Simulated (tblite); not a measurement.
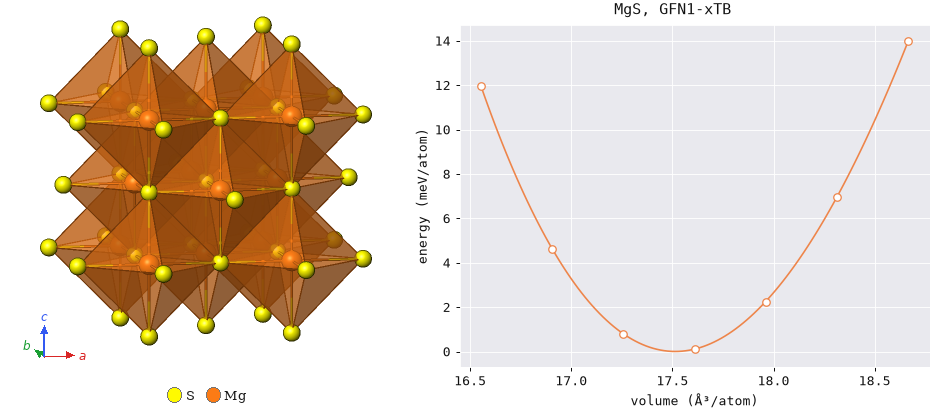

The picture above shows the energy against volume for MgS, space group Fm-3m (No. 225). The conventional cell is drawn beside the plot.

The given structure:
```
CELL_PARAMETERS angstrom
0.00000 2.60165 2.60165
2.60165 0.00000 2.60165
2.60165 2.60165 0.00000
ATOMIC_POSITIONS crystal
S 0.50000 0.50000 0.50000
Mg 0.00000 0.00000 0.00000
```

Calculation (tblite 0.8.0): tight-binding or semiempirical theory, no spin polarisation; energies at scaled volumes of the given cell, shape and fractions fixed, counted from the fit's minimum, third-order Birch-Murnaghan fit. Level: GFN1-xTB.

k mesh 1×1×1; occupations Fermi–Dirac; smearing width 0.05 eV; potentials the method's own minimal valence basis; program settings supercell 3,3,3, atoms in supercell 54.

Question: How stiff is the solid, and where is its volume at rest?

Answer: A third-order Birch–Murnaghan fit gives V0 = 17.51 Å³/atom, B0 = 66 GPa and B′ = 4.2.

Note: gamma point supercell.

Run time: the tblite run behind this needed 16 s of wall time on one thread of Arm Neoverse V2. The host was shared, so the time is rough.
